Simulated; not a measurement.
# H2Br (doublet): one geometry, many settings at distance H1–H2 along a hydrogen transfer = 0.693 Å

What do other methods and options give for H2Br (doublet) at this geometry, and how long do they take?

Method: the settings change from run to run; program: unnamed code, Gaussian basis.

4 further runs of the same task are left out: 1 for a mislabelled method, 2 that didn't finish, 1 set aside as unsound or not needed.

## Step 1: The system

The geometry derives from fragments relaxed apart (PBE0/def2-TZVP) and kept rigid, so it is no stationary point. A hydrogen atom is moved between rigid fragments. No spin-orbit coupling is included. The filled d shell of Br may be among the frozen orbitals whatever the setting's name suggests; the logs give the count.

3 atoms, charge 0, spin multiplicity 2.

Atoms are counted from 1 here; the program's logs count them from 0.

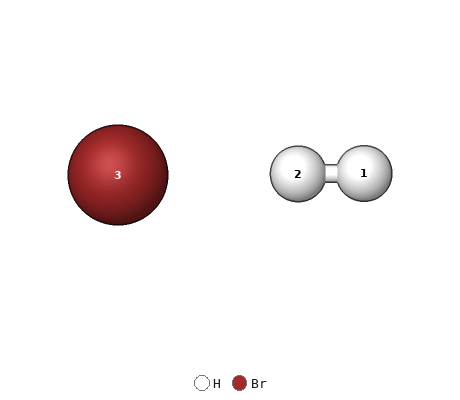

The geometry (hydrogen white, bromine red); atoms are numbered from 1 in the order of the file.

## Step 2: CCSD on UHF/def2-SVP

The input, in.yaml:

```yaml
crystal:
  periodic: [false, false, false]
  atoms:
    - {symbol: H, position_ang: [0.000000, 0.000000, -1.094667]}
    - {symbol: H, position_ang: [0.000000, 0.000000, -0.401667]}
    - {symbol: Br, position_ang: [0.000000, 0.000000, 1.496333]}
basis:
  gaussian: {orbitals: def2-SVP}
magnetization: {spin_polarized: true, initial_magnetization: 1}
correlation: {method: ccsd, electrons: outside_noble_gas}
scf: {lower_state_search: off}
```

The run is started by

```console
$ dft run in.yaml --threads 1 --pin off --events-out ev --progress --plain --max-ram 2393MiB
```

Log:

```text
Functional definition: HF
  name "HF"
  cite "Fock, Z. Phys. 61, 126 (1930) doi:10.1007/BF01340294"
  parent pbe
  exchange = exact_x
  correlation = 0
these checks for a lower state are left out or cut short: stability, starts, cluster_reference, orbital_swaps, neighbouring_geometries, increment
408 factors; integrals over basis functions are off by at most 1.3e-3 eV
mean field evaluation 1: about -70019.3237 eV, gradient 6.8e0 eV
mean field evaluation 2: about -70019.3275 eV, gradient 6.8e0 eV
mean field evaluation 4: about -70019.9584 eV, gradient 9.7e-1 eV
mean field evaluation 8: about -70019.9737 eV, gradient 1.2e-3 eV
mean field -70019.97371480 eV, -2573.1865727761 hartree, gradient 4.3e-6 eV, S^2 0.761494; 0 other end points of the search recorded, 0 dependent functions left out
14 core orbitals not correlated: weight in the atoms' cores, before any rotation towards them, 1.000 or more for the frozen orbitals, at most 0.000 for the correlated occupied ones
reference -70019.97371480 eV, -2573.1865727761 hartree; 5, 4 occupied and 23, 24 virtual orbitals, 408 factors
second order -3.53025742 eV of doubles, -0.00000000 eV of singles
cycle   1  -3.98720216 eV  change   -4.6e-1 eV  update   4.1e-2
cycle   2  -4.11646131 eV  change   -1.3e-1 eV  update   1.4e-2
cycle   3  -4.12523965 eV  change   -8.8e-3 eV  update   3.9e-3
cycle   4  -4.12473366 eV  change    5.1e-4 eV  update   1.5e-3
cycle   5  -4.12476700 eV  change   -3.3e-5 eV  update   6.3e-4
cycle   6  -4.12479198 eV  change   -2.5e-5 eV  update   2.0e-4
cycle   7  -4.12478480 eV  change    7.2e-6 eV  update   5.5e-5
cycle   8  -4.12477768 eV  change    7.1e-6 eV  update   1.5e-5
cycle   9  -4.12477499 eV  change    2.7e-6 eV  update   3.5e-6
Total energy: -70024.09848979 eV, -2573.3381554610 hartree
Checks for a lower state left out: stability, starts, cluster_reference, orbital_swaps, neighbouring_geometries, increment
```

It took 0.69 s on 1 thread of Arm Neoverse N1, shared host.

From the report: ⟨S²⟩ of the determinant 0.761 (pure doublet: 0.75); correlation -4.1248 eV; T1 0.008; largest double amplitude 0.04.

## Step 3: CASSCF(3,3)/6-31G*

The input, in.yaml:

```yaml
crystal:
  periodic: [false, false, false]
  atoms:
    - {symbol: H, position_ang: [0.000000, 0.000000, -1.094667]}
    - {symbol: H, position_ang: [0.000000, 0.000000, -0.401667]}
    - {symbol: Br, position_ang: [0.000000, 0.000000, 1.496333]}
basis:
  gaussian: {orbitals: "6-31G*", fitting: {mean_field: def2-universal-jkfit}}
magnetization: {spin_polarized: false, initial_magnetization: 1}
correlation: {active_space: {window: {electrons: 3, orbitals: 3}}}
accuracy: high
output: {forces: true}
```

Same command.

Log (excerpt; [...] marks lines left out):

```text
Functional definition: HF
  name "HF"
  cite "Fock, Z. Phys. 61, 126 (1930) doi:10.1007/BF01340294"
  parent pbe
[...]
302 factors; integrals over basis functions are off by at most 4.1e-2 eV
[...]
mean field -70019.97578218 eV, -2573.1866487509 hartree, gradient 3.0e-8 eV, S^2 0.750000; 7 other end points of the search recorded, 0 dependent functions left out
reference -70019.97578218 eV, -2573.1866487509 hartree; 19, 18 occupied and 20, 21 virtual orbitals, 302 factors
state -70020.47064009 eV, -2573.2048344435 hartree
[...]
Total energy: -70020.47064009 eV, -2573.2048344435 hartree
Atom 0 at     0.000000     0.000000    -1.094667 Å, force    -0.000000    -0.000000    -3.037276 eV/Å
Atom 1 at     0.000000     0.000000    -0.401667 Å, force     0.000000    -0.000000     1.349493 eV/Å
Atom 2 at     0.000000     0.000000     1.496333 Å, force    -0.000000     0.000000     1.687783 eV/Å
Dipole moment:    -0.000000     0.000000    -0.114960 e Å
```

Run time: 2 s. Hardware: 1 thread of Arm Neoverse N1, shared host.

From the report: 9 determinants; active occupations 1.98, 1.00, 0.02.

## Step 4: BCCD(T) on ROHF/STO-3G

The input, in.yaml:

```yaml
crystal:
  periodic: [false, false, false]
  atoms:
    - {symbol: H, position_ang: [0.000000, 0.000000, -1.094667]}
    - {symbol: H, position_ang: [0.000000, 0.000000, -0.401667]}
    - {symbol: Br, position_ang: [0.000000, 0.000000, 1.496333]}
basis:
  gaussian: {orbitals: STO-3G, fitting: {mean_field: def2-universal-jkfit}}
magnetization: {spin_polarized: false, initial_magnetization: 1}
correlation: {method: bccd_t, electrons: outside_noble_gas}
```

Launched as before.

Log (excerpt; [...] marks lines left out):

```text
Functional definition: HF
  name "HF"
  cite "Fock, Z. Phys. 61, 126 (1930) doi:10.1007/BF01340294"
  parent pbe
[...]
302 factors; integrals over basis functions are off by at most 1.8e-2 eV
[...]
mean field -69272.90104255 eV, -2545.7321584551 hartree, gradient 7.8e-6 eV, S^2 0.750000; 7 other end points of the search recorded, 0 dependent functions left out
[...]
determinant -69272.90104255 eV, -2545.7321584551 hartree, with singles and doubles -69273.42154270 eV, -2545.7512864827 hartree
determinant -69272.58668441 eV, -2545.7206060062 hartree, with singles and doubles -69273.05392646 eV, -2545.7377768349 hartree
determinant -69272.90104255 eV, -2545.7321584551 hartree, with singles and doubles -69273.42153765 eV, -2545.7512862970 hartree
determinant -69272.58668441 eV, -2545.7206060062 hartree, with singles and doubles -69273.05391985 eV, -2545.7377765921 hartree
14 core orbitals not correlated: weight in the atoms' cores, before any rotation towards them, 1.000 or more for the frozen orbitals, at most 0.000 for the correlated occupied ones
reference -69272.90104255 eV, -2545.7321584551 hartree; 5, 4 occupied and 1, 2 virtual orbitals, 302 factors
second order -0.33296361 eV of doubles, -0.00918498 eV of singles
cycle   1  -0.52080557 eV  change   -3.1e-4 eV  update   1.4e-3
[...]
cycle   5  -0.52050383 eV  change   -3.2e-6 eV  update   6.3e-6
perturbative correction -0.00001929 eV, -0.0000007087 hartree
Total energy: -69273.42156567 eV, -2545.7512873267 hartree
```

It took 0.78 s on 1 thread of Arm Neoverse N1, shared host.

From the report: correlation -0.5205 eV; largest double amplitude 0.08.

## Step 5: The runs in one table

```csv
level,correlated,functions,energy (eV),time
CCSD on UHF/def2-SVP,outside noble gas,42,-70024.0985,0.69 s
"CASSCF(3,3)/6-31G*",,39,-70020.4706,2 s
BCCD(T) on ROHF/STO-3G,outside noble gas,20,-69273.4216,0.78 s
```

## Step 6: Outcome

| quantity | value |
| --- | --- |
| runs | 3 |
| quickest | CCSD on UHF/def2-SVP, 0.69 s |
| slowest | CASSCF(3,3)/6-31G*, 2 s |

In words: Total energies in different bases, with other cores or another treatment of relativity can't be set against each other. CASSCF(3,3)/6-31G* took 3 times as long as CCSD on UHF/def2-SVP; the jobs differ in more than the method.
